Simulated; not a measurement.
# Zr3Zn: one candidate structure

Aim: relax Zr3Zn from this start, structure listed in a database for this formula (I4/mmm, No. 139), and see where it ends.

Program: an electronic-structure code. Level of theory: DFT r2SCAN, scalar-relativistic, plane waves, PAW. These are calculated values, not measurements.

**1. The structure to begin with**

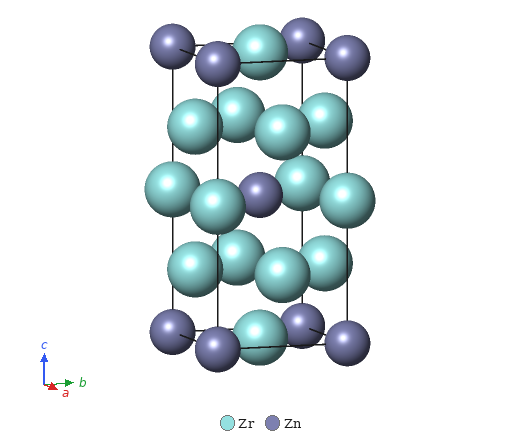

The starting structure, seen slightly off an axis (zirconium light teal, zinc blue). Atoms on the faces are drawn again on the opposite ones. The cell drawn here is the conventional one.

Structure file:

```cif
data_structure
_symmetry_space_group_name_H-M 'P 1'
_symmetry_Int_Tables_number 1
_cell_length_a 5.4157
_cell_length_b 5.4157
_cell_length_c 5.4157
_cell_angle_alpha 133.446
_cell_angle_beta 133.446
_cell_angle_gamma 67.955
_cell_volume 82.28
loop_
_atom_site_label
_atom_site_type_symbol
_atom_site_fract_x
_atom_site_fract_y
_atom_site_fract_z
_atom_site_occupancy
Zr1 Zr 0.75000 0.25000 0.50000 1
Zr2 Zr 0.25000 0.75000 0.50000 1
Zr3 Zr 0.50000 0.50000 0.00000 1
Zn1 Zn 0.00000 0.00000 0.00000 1
```

**2. Probe: one point at the start**

Input file input.yaml:

```yaml
crystal:
  lattice:
    - [-2.14017787, 2.14017787, 4.49100521]
    - [2.14017787, -2.14017787, 4.49100521]
    - [2.14017787, 2.14017787, -4.49100521]
  atoms:
    - { symbol: Zr, position: [0.75, 0.25, 0.5] }
    - { symbol: Zr, position: [0.25, 0.75, 0.5] }
    - { symbol: Zr, position: [0.5, 0.5, 0.0] }
    - { symbol: Zn, position: [0.0, 0.0, 0.0] }
basis:
  ecutwfc: 500
kpoints:
  mp_grid: { grid: [6, 6, 6] }
hamiltonian:
  xc: r2scan
scf:
  occupations: { method: gaussian, width: 0.1 }
  lower_state_search: "off"
output:
  forces: true
  stress: true
  eigenvalues: true
```

The run is started by

```sh
$ dft run input.yaml --threads 1 --pin off --max-ram 2560MiB --backend cpu --events-out ev --progress --plain --runs-dir out
```

The program printed:

```text
[... 37 lines left out ...]
SCF 1 converged in 9 iterations: F = -15911.245711 eV  dr2 = 9.62e-9
SCF converged after 9 iterations
Free energy (F): -15911.245711 eV
Harris-Foulkes:  -15911.245711 eV  (|F-HF|=3.83e-9)
Internal energy: -15911.233029 eV  (E = F + TS)
E sigma→0 (E₀):  -15911.239370 eV
Entropy (-TS):   -0.012682 eV (-3.170 meV/atom)
Fermi energy:    13.648582 eV
--- Per-component energies (eV) ---
  E_band       = -237.512822
  E_kinetic    = 1128.642783
  E_local      = -3414.996908  (includes V_loc(G=0)·N_el)
  E_nonlocal   = 852.140799
  E_hartree    = 1243.849315
  E_xc         = -591.552546
  E_vxc        = -688.490289  (∫ρ·V_xc dr)
  E_paw        = -10757.286078  (= ΣΔE_a)
  E_vpaw       = -643.441013  (= ΣTr[D̂ρ^β])
  E_aug_tail   = -0.000023  (compensation charges beyond the density's cutoff)
  E_vtau       = 40.930656  (kinetic-family band-sum trace: ∫τ·v_τ [+ j·A + Jᵃ·Aᵃ] dr)
  E_ewald      = -4371.353528
  E_core_change = -0.676844  (= ΣΔE_core)
  E_smearing   = -0.012682  (= −TS)
  E_closure    = -0.000000  (closes the sum)
  Σ components = -15911.245711   (vs F -15911.245711, Δ=0.00e0)
--- Forces (eV/Å), atoms counted from 1 ---
  atom   1  Zr     0.00000000    -0.00000000     0.00000000
  atom   2  Zr     0.00000000     0.00000000     0.00000000
  atom   3  Zr    -0.00000000     0.00000000    -0.00000000
  atom   4  Zn    -0.00000000     0.00000000     0.00000000
  max |Σ_I F_I| component: 7.59e-19 eV/Å
--- Stress (GPa, compression-positive) ---
       -0.171728       0.000000      -0.000000
        0.000000      -0.171728      -0.000000
       -0.000000      -0.000000       0.189736
  P = ⅓ Tr σ = -0.0512 GPa (-0.512 kbar)
--- Band table (eV; the first three rows and the last of 30) ---
  k-point 0: bands = ["-36.6345", "-36.4115", "-36.3637", "-14.3853", "-14.2397", "-14.2397", "-13.9339", "-13.9339", "-13.7749", "-13.4309", "-13.4109", "-13.4109", "6.6204", "6.7628", "6.7703", "6.7747", "6.8310", "6.8310", "10.9404", "11.1164", "12.1995", "12.6682", "12.6682", "13.8836", "14.2555", "14.2555", "15.5970", "16.4435", "16.5814"]
  k-point 1: bands = ["-36.6051", "-36.4159", "-36.3881", "-14.4330", "-14.1762", "-14.0654", "-14.0332", "-13.9576", "-13.6678", "-13.6350", "-13.4528", "-13.3955", "6.7639", "6.8078", "6.8134", "6.8150", "6.8349", "7.2457", "11.1516", "11.6532", "11.7600", "12.7676", "12.9048", "13.7071", "14.1320", "14.1599", "14.5000", "16.4748", "16.7039"]
  k-point 2: bands = ["-36.5381", "-36.4364", "-36.4324", "-14.5314", "-14.2205", "-14.1736", "-14.0056", "-13.8887", "-13.6021", "-13.5488", "-13.5363", "-13.3770", "6.7688", "6.7789", "6.8309", "6.8418", "6.8837", "8.5031", "10.3897", "12.4265", "12.5340", "12.5981", "13.0597", "13.3204", "13.6658", "14.1219", "15.0652", "15.2349", "16.5724"]
  k-point 29: bands = ["-36.5610", "-36.4866", "-36.3643", "-14.3781", "-14.3781", "-14.0004", "-13.8584", "-13.7564", "-13.7371", "-13.7371", "-13.4604", "-13.4604", "6.7014", "6.7457", "6.7714", "6.7714", "6.7828", "8.1560", "9.6002", "10.8285", "12.3195", "12.3195", "12.3798", "12.4906", "14.6852", "15.6477", "15.6477", "15.6877", "16.8752"]
```

It took 12 s on 1 thread of Arm Neoverse V2, shared host; peak memory 0.68 GiB.

The probe gives pressure -0.1 GPa, largest force 0.00 eV/Å, gap on this mesh none (metal). The gap decides the next run's mesh: 16×16×16 points.

**3. Full relaxation**

input.yaml, as its differences from that of step 2:

```diff
@@ -13,3 +13,3 @@
 kpoints:
-  mp_grid: { grid: [6, 6, 6] }
+  mp_grid: { grid: [16, 16, 16] }
 hamiltonian:
@@ -18,3 +18,2 @@
   occupations: { method: gaussian, width: 0.1 }
-  lower_state_search: "off"
 output:
@@ -23 +22,6 @@
   eigenvalues: true
+relax:
+  adjacent_minimum: "off"
+  f_tol: 0.01
+  max_steps: 80
+  cell: { stress_tol: 0.05 }
```

The run is started by

```sh
$ dft run input.yaml --threads 1 --pin off --max-ram 2560MiB --backend cpu --events-out ev --progress --plain --runs-dir out
```

The program printed:

```text
Warning: RAYON_NUM_THREADS=1 ignored (pool sized by the plan → 1); use --threads N
Engine: dft, aarch64-unknown-linux-gnu
Pseudopotentials: kind: paw
Pseudopotential: Zr, paw, valence charge 12, recommended cutoff 500 eV (meta_gga), Zr.paw
Pseudopotential: Zn, paw, valence charge 12, recommended cutoff 500 eV (meta_gga), Zn.paw
Functional definition: r2SCAN
  parameter k0 = 0.174
  parameter k1 = 0.065
  parameter a1 = 4.9479
  exchange = r2scan_x(k0 = k0, k1 = k1, a1 = a1)
  correlation = r2scan_c
Crystal: 4 atoms, lattice volume = 82.282 Å³
Basis set: ecut = 500 eV, 2081 PW (Γ), exchange–correlation on 160×160×160 points (64 copies of the dense FFT grid, shifted against one another)
Bands: 29, of which v1, the nominal top of the filled ones, is band 24 counted from 1 (23 counted from 0)
Symmetry: 16 space group operations
Space group: I4/mmm (ITA 139), of the structure as read, at distance tolerance 4.3e-5 Å
k-points: 349 of 4096
Non-local potential: Zr, projectors of the file, l = 0: 3, l = 1: 2, l = 2: 2, l = 3: 2
Non-local potential: Zn, projectors of the file, l = 0: 2, l = 1: 2, l = 2: 3, l = 3: 1
PAW form: soft (Blöchl's): semilocal exchange-correlation on the pseudo side does not see the compensation charge
PAW frozen core: Zr, regenerated for the run's functional (the file was generated under x = pbe(κ = 0.804, μ = 0.2195149727645171), c = pbe(β = 0.06672455060314922))
PAW frozen core: Zn, regenerated for the run's functional (the file was generated under x = pbe(κ = 0.804, μ = 0.2195149727645171), c = pbe(β = 0.06672455060314922))
PAW one-centre angular grid: Zr, 590 points (default); XC on 160 Gauss nodes
PAW one-centre angular grid: Zn, 590 points (default); XC on 261 of its mesh's 2673 points in the sphere
Initial density: superposition of atomic densities (neutral atoms: chi_scale 0, normalization atom), corrected by the library's trained network
Initial wavefunctions: pseudopotential atomic-orbital guess
Functional: x = r2scan, c = r2scan; τ floored in thin density (d = 2e-4 eV/Å³)
SCF iter   1: F=—  HF=-15911.182600 eV  |F-HF|=—  |Δ(HF+E_count)|=         —  Δρ=1.32e-2  dr2=1.72e-1  dr2_τ=1.49e-2  ethr=1.77e-3  ⟨swp⟩=4.9  Hψ=41540  notcnv=0
preconditioner: auto → Kerker (q_TF=auto, 2.494 Å⁻¹)  [metal: Δε(μ)=0.016 eV  Ē_g=5.800 eV  σ=0.100 eV  W_gap=0.09  n_scr=14 (ndim 8)  ℏωp=20.1 eV  f_vac=0.000  D(μ)=1.88/eV (n_scr^D=10)]
SCF iter   2: F=—  HF=-15911.257879 eV  |F-HF|=—  |Δ(HF+E_count)|=   7.53e-2  Δρ=5.46e-3  dr2=3.59e-2  dr2_τ=1.13e-3  ethr=3.59e-4  ⟨swp⟩=2.0  Hψ=18709  notcnv=0  defer=137
SCF iter   3: F=—  HF=-15911.251422 eV  |F-HF|=—  |Δ(HF+E_count)|=   6.46e-3  Δρ=3.93e-3  dr2=2.11e-2  dr2_τ=4.21e-4  ethr=7.48e-5  ⟨swp⟩=2.0  Hψ=14226  notcnv=0  defer=137
SCF iter   4: F=—  HF=-15911.248189 eV  |F-HF|=—  |Δ(HF+E_count)|=   3.23e-3  Δρ=9.99e-4  dr2=5.93e-4  dr2_τ=4.79e-5  ethr=4.39e-5  ⟨swp⟩=2.0  Hψ=14156  notcnv=0  defer=137
SCF iter   5: F=—  HF=-15911.248480 eV  |F-HF|=—  |Δ(HF+E_count)|=   2.91e-4  Δρ=3.60e-4  dr2=9.96e-5  dr2_τ=7.38e-6  ethr=1.24e-6  ⟨swp⟩=2.2  Hψ=19943  notcnv=0  defer=129
SCF iter   6: F=—  HF=-15911.248508 eV  |F-HF|=—  |Δ(HF+E_count)|=   2.80e-5  Δρ=8.66e-5  dr2=9.31e-6  dr2_τ=1.26e-6  ethr=2.08e-7  ⟨swp⟩=2.0  Hψ=12826  notcnv=0  defer=129
SCF iter   7: F=—  HF=-15911.248512 eV  |F-HF|=—  |Δ(HF+E_count)|=   3.71e-6  Δρ=3.89e-5  dr2=9.61e-7  dr2_τ=1.43e-7  ethr=1.94e-8  ⟨swp⟩=2.0  Hψ=14205  notcnv=0  defer=129
SCF iter   8: F=—  HF=-15911.248512 eV  |F-HF|=—  |Δ(HF+E_count)|=   4.12e-7  Δρ=1.50e-5  dr2=2.12e-7  dr2_τ=7.84e-9  ethr=2.00e-9  ⟨swp⟩=2.0  Hψ=14039  notcnv=0  defer=129
SCF iter   9: F=-15911.248513 eV  HF=-15911.248513 eV  |F-HF|=4.11e-10  |Δ(HF+E_count)|=   1.12e-7  Δρ=3.14e-6  dr2=5.67e-9  dr2_τ=2.31e-10  ethr=2.08e-10  ⟨swp⟩=5.9  Hψ=39104  notcnv=0
SCF 1 converged in 9 iterations: F = -15911.248513 eV  dr2 = 5.67e-9
relax step   1: F+E_penalty+E_count = -15911.24851252 eV  Δ(F+E_penalty+E_count) = +0.000e0 eV  max|allowed force component| = 1.128e-17 eV/Å  Δτ_max = 0.0000 Å  P = -0.078 GPa  Ω = 82.282 Å³  (9 SCF iters, dr2 threshold 1.00e-7 eV, accepted)
Crystal: 4 atoms, lattice volume = 82.135 Å³
Initial density: handed on by an earlier stage of this run
Initial wavefunctions: those handed on with the density
iter 1 solved again at ethr=2.64e-7 eV; its pass at ethr=3.10e-3 eV (dr2=1.27e-4 eV) is discarded
SCF iter   1: F=—  HF=-15911.248156 eV  |F-HF|=—  |Δ(HF+E_count)|=         —  Δρ=3.15e-4  dr2=1.23e-4  dr2_τ=2.58e-4  ethr=2.64e-7  ⟨swp⟩=2.0  Hψ=50536  notcnv=0
preconditioner: auto → Kerker (q_TF=auto, 2.495 Å⁻¹)  [metal: Δε(μ)=0.012 eV  Ē_g=5.504 eV  σ=0.100 eV  W_gap=0.07  n_scr=14 (ndim 8)  ℏωp=20.1 eV  f_vac=0.000  D(μ)=2.12/eV (n_scr^D=14)]
SCF iter   2: F=—  HF=-15911.248630 eV  |F-HF|=—  |Δ(HF+E_count)|=   4.74e-4  Δρ=9.13e-5  dr2=7.44e-6  dr2_τ=2.74e-6  ethr=2.57e-7  ⟨swp⟩=2.0  Hψ=18297  notcnv=0
SCF iter   3: F=—  HF=-15911.248630 eV  |F-HF|=—  |Δ(HF+E_count)|=   4.55e-7  Δρ=7.25e-5  dr2=5.55e-6  dr2_τ=6.11e-8  ethr=1.55e-8  ⟨swp⟩=2.0  Hψ=12909  notcnv=0
SCF iter   4: F=—  HF=-15911.248630 eV  |F-HF|=—  |Δ(HF+E_count)|=   8.99e-8  Δρ=3.68e-5  dr2=8.89e-7  dr2_τ=6.78e-8  ethr=1.16e-8  ⟨swp⟩=2.0  Hψ=14128  notcnv=0
SCF iter   5: F=—  HF=-15911.248630 eV  |F-HF|=—  |Δ(HF+E_count)|=   4.22e-8  Δρ=1.25e-5  dr2=9.96e-8  dr2_τ=3.59e-9  ethr=1.85e-9  ⟨swp⟩=2.0  Hψ=13571  notcnv=0
SCF iter   6: F=-15911.248630 eV  HF=-15911.248630 eV  |F-HF|=2.33e-9  |Δ(HF+E_count)|=   3.14e-8  Δρ=3.75e-6  dr2=1.09e-8  dr2_τ=1.59e-9  ethr=1.12e-10  ⟨swp⟩=4.1  Hψ=31677  notcnv=0
SCF 2 converged in 6 iterations: F = -15911.248630 eV  dr2 = 1.09e-8
relax step   2: F+E_penalty+E_count = -15911.24863029 eV  Δ(F+E_penalty+E_count) = -1.178e-4 eV  max|allowed force component| = 6.939e-18 eV/Å  Δτ_max = 0.0000 Å  P = +0.109 GPa  Ω = 82.135 Å³  energy of the carried Pulay correction = +7.308e-5 eV  (6 SCF iters, dr2 threshold 5.38e-8 eV, accepted)
Crystal: 4 atoms, lattice volume = 82.224 Å³
iter 1 solved again at ethr=4.94e-8 eV; its pass at ethr=3.10e-3 eV (dr2=2.37e-5 eV) is discarded
SCF iter   1: F=—  HF=-15911.248536 eV  |F-HF|=—  |Δ(HF+E_count)|=         —  Δρ=1.45e-4  dr2=2.26e-5  dr2_τ=4.68e-5  ethr=4.94e-8  ⟨swp⟩=2.0  Hψ=50473  notcnv=0
preconditioner: auto → Kerker (q_TF=auto, 2.494 Å⁻¹)  [metal: Δε(μ)=0.017 eV  Ē_g=5.508 eV  σ=0.100 eV  W_gap=0.10  n_scr=14 (ndim 8)  ℏωp=20.1 eV  f_vac=0.000  D(μ)=2.11/eV (n_scr^D=14)]
SCF iter   2: F=—  HF=-15911.248629 eV  |F-HF|=—  |Δ(HF+E_count)|=   9.34e-5  Δρ=3.59e-5  dr2=1.62e-6  dr2_τ=3.37e-7  ethr=4.72e-8  ⟨swp⟩=2.0  Hψ=18181  notcnv=0
SCF iter   3: F=—  HF=-15911.248629 eV  |F-HF|=—  |Δ(HF+E_count)|=   5.00e-7  Δρ=3.17e-5  dr2=1.42e-6  dr2_τ=8.83e-9  ethr=3.38e-9  ⟨swp⟩=2.0  Hψ=11973  notcnv=0
SCF iter   4: F=—  HF=-15911.248629 eV  |F-HF|=—  |Δ(HF+E_count)|=   2.63e-7  Δρ=1.40e-5  dr2=1.51e-7  dr2_τ=1.55e-8  ethr=2.96e-9  ⟨swp⟩=2.0  Hψ=14081  notcnv=0
SCF iter   5: F=-15911.248629 eV  HF=-15911.248629 eV  |F-HF|=2.62e-9  |Δ(HF+E_count)|=   1.08e-8  Δρ=6.49e-6  dr2=2.42e-8  dr2_τ=7.42e-10  ethr=1.00e-10  ⟨swp⟩=4.2  Hψ=32677  notcnv=0
SCF 3 converged in 5 iterations: F = -15911.248629 eV  dr2 = 2.42e-8
relax step   3: F+E_penalty+E_count = -15911.24862862 eV  Δ(F+E_penalty+E_count) = +1.661e-6 eV  max|allowed force component| = 1.561e-17 eV/Å  Δτ_max = 0.0000 Å  P = -0.000 GPa  Ω = 82.224 Å³  energy of the carried Pulay correction = +2.854e-5 eV  (5 SCF iters, dr2 threshold 4.80e-8 eV, accepted)
Initial wavefunctions: pseudopotential atomic-orbital guess (no wavefunctions were taken with the density)
iter 1 solved again at ethr=3.83e-8 eV; its pass at ethr=3.10e-3 eV (dr2=1.84e-5 eV) is discarded
SCF iter   1: F=—  HF=-15911.248603 eV  |F-HF|=—  |Δ(HF+E_count)|=         —  Δρ=8.37e-6  dr2=2.73e-8  dr2_τ=2.21e-8  ethr=3.83e-8  ⟨swp⟩=3.1  Hψ=71581  notcnv=0
preconditioner: auto → Kerker (q_TF=auto, 2.494 Å⁻¹)  [metal: Δε(μ)=0.016 eV  Ē_g=5.505 eV  σ=0.100 eV  W_gap=0.09  n_scr=14 (ndim 8)  ℏωp=20.1 eV  f_vac=0.000  D(μ)=2.11/eV (n_scr^D=14)]
SCF iter   2: F=—  HF=-15911.248603 eV  |F-HF|=—  |Δ(HF+E_count)|=   1.07e-7  Δρ=5.60e-6  dr2=1.40e-8  dr2_τ=1.16e-9  ethr=5.68e-11  ⟨swp⟩=2.2  Hψ=18369  notcnv=0
SCF iter   3: F=—  HF=-15911.248603 eV  |F-HF|=—  |Δ(HF+E_count)|=   3.70e-9  Δρ=2.23e-6  dr2=2.49e-9  dr2_τ=1.95e-10  ethr=2.91e-11  ⟨swp⟩=2.0  Hψ=14101  notcnv=0
SCF iter   4: F=—  HF=-15911.248603 eV  |F-HF|=—  |Δ(HF+E_count)|=   1.11e-9  Δρ=5.35e-7  dr2=2.61e-10  dr2_τ=4.64e-11  ethr=5.19e-12  ⟨swp⟩=2.0  Hψ=12861  notcnv=0
SCF iter   5: F=—  HF=-15911.248603 eV  |F-HF|=—  |Δ(HF+E_count)|=  1.46e-10  Δρ=3.55e-7  dr2=1.26e-10  dr2_τ=7.83e-12  ethr=1.00e-12  ⟨swp⟩=2.0  Hψ=11872  notcnv=0
SCF iter   6: F=-15911.248603 eV  HF=-15911.248603 eV  |F-HF|=9.09e-12  |Δ(HF+E_count)|=  1.82e-12  Δρ=9.10e-8  dr2=1.62e-11  dr2_τ=2.07e-13  ethr=1.00e-12  ⟨swp⟩=3.1  Hψ=34253  notcnv=0
SCF 4 converged in 6 iterations: F = -15911.248603 eV  dr2 = 1.62e-11
relax step   4: F+E_penalty+E_count = -15911.24860317 eV  Δ(F+E_penalty+E_count) = +2.545e-5 eV  max|allowed force component| = 1.041e-17 eV/Å  Δτ_max = 0.0000 Å  P = -0.000 GPa  Ω = 82.224 Å³  stress off target by 1.04e-3 GPa  SCF on the basis re-selected at this cell (its energy is not comparable with the rows above)  (6 SCF iters)
basis re-selected at this cell: Δ(F+E_penalty+E_count) = +2.545e-5 eV, ΔP = -0.000 GPa vs the last step (what re-selecting the basis moved, of the pressure what is left beyond the Pulay correction that the steps carried, after the strain that the cell walked since its last selection, with what the two solves' SCF thresholds leave and, on support functions, any second-order correction that the steps lacked; it is no measure of the basis error at this ecutwfc). This SCF's stress stands 1.04e-3 GPa from its target on what of the cell is left free (relax.cell.stress_tol is 5.00e-2 GPa) and its largest allowed force component is 1.04e-17 eV/Å (relax.f_tol is 1.00e-2 eV/Å): within both
SCF converged after 6 iterations
Free energy (F): -15911.248603 eV
Harris-Foulkes:  -15911.248603 eV  (|F-HF|=9.09e-12)
Internal energy: -15911.238060 eV  (E = F + TS)
E sigma→0 (E₀):  -15911.243331 eV
Entropy (-TS):   -0.010543 eV (-2.636 meV/atom)
Fermi energy:    13.638397 eV
--- Per-component energies (eV) ---
  E_band       = -236.845125
  E_kinetic    = 1128.734093
  E_local      = -3413.823225  (includes V_loc(G=0)·N_el)
  E_nonlocal   = 852.226475
  E_hartree    = 1243.563192
  E_xc         = -591.577883
  E_vxc        = -688.547128  (∫ρ·V_xc dr)
  E_paw        = -10757.328464  (= ΣΔE_a)
  E_vpaw       = -643.506495  (= ΣTr[D̂ρ^β])
  E_aug_tail   = -0.000027  (compensation charges beyond the density's cutoff)
  E_vtau       = 40.944885  (kinetic-family band-sum trace: ∫τ·v_τ [+ j·A + Jᵃ·Aᵃ] dr)
  E_ewald      = -4372.355376
  E_core_change = -0.676844  (= ΣΔE_core)
  E_smearing   = -0.010543  (= −TS)
  E_closure    = -0.000000  (closes the sum)
  Σ components = -15911.248603   (vs F -15911.248603, Δ=0.00e0)
--- Forces (eV/Å), atoms counted from 1 ---
  atom   1  Zr    -0.00000000    -0.00000000     0.00000000
  atom   2  Zr     0.00000000     0.00000000     0.00000000
  atom   3  Zr    -0.00000000     0.00000000     0.00000000
  atom   4  Zn    -0.00000000     0.00000000     0.00000000
  max |Σ_I F_I| component: 1.39e-17 eV/Å
--- Stress (GPa, compression-positive) ---
       -0.001044       0.000000       0.000000
        0.000000      -0.001044       0.000000
        0.000000      -0.000000       0.000673
  P = ⅓ Tr σ = -0.0005 GPa (-0.005 kbar)
--- Band table (eV; the first three rows and the last of 349) ---
  k-point 0: bands = ["-36.6150", "-36.3983", "-36.3348", "-14.3707", "-14.2132", "-14.2132", "-13.9273", "-13.9273", "-13.7531", "-13.4158", "-13.3806", "-13.3806", "6.6233", "6.7628", "6.7741", "6.7788", "6.8360", "6.8360", "10.9517", "11.1341", "12.2178", "12.6844", "12.6844", "13.8826", "14.2699", "14.2699", "15.5909", "16.4467", "16.5849"]
  k-point 1: bands = ["-36.6107", "-36.3987", "-36.3386", "-14.3764", "-14.2057", "-14.1819", "-13.9542", "-13.9299", "-13.7301", "-13.4185", "-13.4168", "-13.3781", "6.6928", "6.7699", "6.7805", "6.8025", "6.8334", "6.8368", "11.0157", "11.2128", "12.1824", "12.6068", "12.7228", "13.9166", "14.1874", "14.2454", "15.3691", "16.5239", "16.5986"]
  k-point 2: bands = ["-36.5983", "-36.4002", "-36.3493", "-14.3947", "-14.1812", "-14.0919", "-14.0116", "-13.9382", "-13.6836", "-13.5174", "-13.4274", "-13.3713", "6.7555", "6.7935", "6.7984", "6.8259", "6.8387", "7.0034", "11.1602", "11.4432", "11.9198", "12.6529", "12.8257", "13.9511", "14.0316", "14.1862", "14.8753", "16.4954", "16.8272"]
  k-point 348: bands = ["-36.5342", "-36.4806", "-36.3354", "-14.3562", "-14.3562", "-13.9806", "-13.8484", "-13.7348", "-13.7289", "-13.7289", "-13.4271", "-13.4271", "6.7009", "6.7510", "6.7763", "6.7763", "6.7826", "8.1564", "9.6154", "10.8433", "12.3302", "12.3302", "12.3870", "12.5074", "14.6833", "15.6681", "15.6681", "15.6974", "16.8810"]
--- Relaxed structure (3 steps of the walk, 3 accepted, 1 SCFs on fresh bases) ---
  F+E_penalty+E_count = -15911.24860317 eV   max|allowed force component| = 1.041e-17 eV/Å   (the final SCF, on the basis selected at the relaxed cell)
  cell:  # Å, volume = 82.2240 Å³
    - [-2.1381992622804455, 2.1381992622804455, 4.496165814325848]
    - [2.1381992622804455, -2.1381992622804455, 4.496165814325848]
    - [2.1381992622804455, 2.1381992622804455, -4.496165814325848]
  atoms:
    - { symbol: Zr, position: [0.7499999999999999, 0.25000000000000006, 0.49999999999999994] }
    - { symbol: Zr, position: [0.25000000000000006, 0.7499999999999999, 0.49999999999999994] }
    - { symbol: Zr, position: [0.5, 0.5, 6.898589716904198e-36] }
    - { symbol: Zn, position: [3.58639175603277e-36, 9.93928104457307e-37, 7.250110212033074e-36] }
```

Wall time 5.8 min (1 thread of Arm Neoverse V2, shared host); peak memory 1.3 GiB.

Relaxation path:

| step | E - E(step 1) (eV/cell) | largest force component (eV/Å) | pressure (GPa) | volume (Å³) |
| --- | --- | --- | --- | --- |
| 1 | 0.0000 | 0.0000 | -0.08 | 82.28 |
| 2 | -0.0001 | 0.0000 | 0.11 | 82.14 |
| 3 | -0.0001 | 0.0000 | 0.00 | 82.22 |
| 4 | -0.0001 | 0.0000 | 0.00 | 82.22 |

Step 1 is the start. Step 4 repeats the geometry before it on a plane-wave basis chosen anew for that cell, so its energy need not be comparable with the rows above.

Lengths and angles in the start's conventional setting:

|  | before | after | change |
| --- | --- | --- | --- |
| a (Å) | 4.280 | 4.276 | -0.1 % |
| b (Å) | 4.280 | 4.276 | -0.1 % |
| c (Å) | 8.982 | 8.992 | +0.1 % |
| volume (Å³/atom) | 20.57 | 20.56 | -0.1 % |
| shortest distance (Å) | 3.027 | 3.024 | -0.1 % |
| space group (0.01 Å) | I4/mmm | I4/mmm | same |

Forces and stress were held to the start's 16 operations: a distortion of lower symmetry was not tested.

(Continued in part 2 of 2.)
